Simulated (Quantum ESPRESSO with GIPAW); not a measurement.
# Chemical-shift anisotropy of ¹³C in CH₃Cl

CH₃Cl in the orthorhombic space group Cmc2₁. Shieldings were computed by the GIPAW method with PBEsol in Quantum ESPRESSO, after the atoms had been relaxed in the given cell. The plot shows what the C site would give in a powder that doesn't spin, from the shielding tensor alone; couplings to other nuclei are left out, and 1.3 ppm of broadening is added. No reference line is used, so all values count from the isotropic shift.

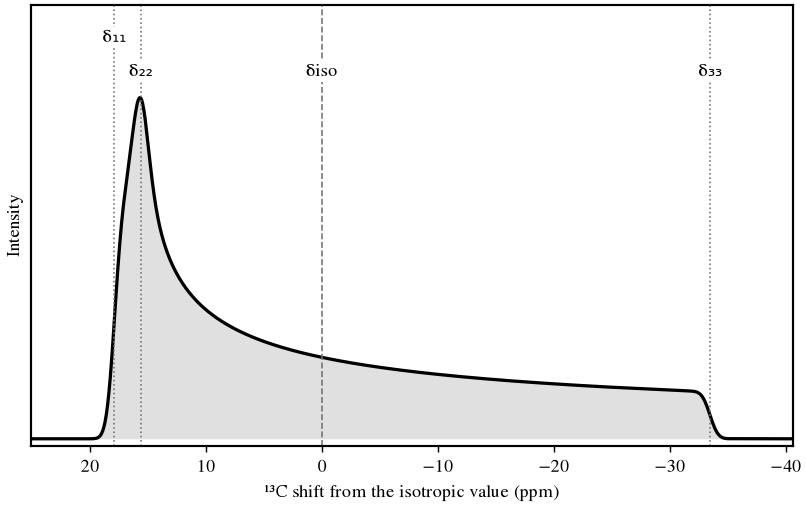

Each C atom has one Cl and three H at 1.10 to 1.79 Å. The pattern's two ends give δ₁₁ = 17.9 ppm and δ₃₃ = −33.5 ppm, its peak δ₂₂ = 15.6 ppm. The span is 51.4 ppm and the skew 0.91. Fast spinning at the magic angle would gather all this into one line at zero, the mean of the three. The run says nothing on whether this crystal structure is the stable one.

Measured cost of this study's runs, whether or not they are used above (PBEsol, H3CCl, 10 atoms, k-mesh 4×4×2, cutoff 55 Ry), all on 4 MPI ranks of Arm Neoverse N1, shared host:

| program | run | wall time |
| --- | --- | --- |
| Quantum ESPRESSO | SCF | 37 s |
| Quantum ESPRESSO's gipaw.x | NMR shieldings | 3.3 min |

Each time is that of one step. Some steps read the files of earlier runs, which need not all be listed here.

[This study's Quantum ESPRESSO runs used a patched development version (8.0dev).]
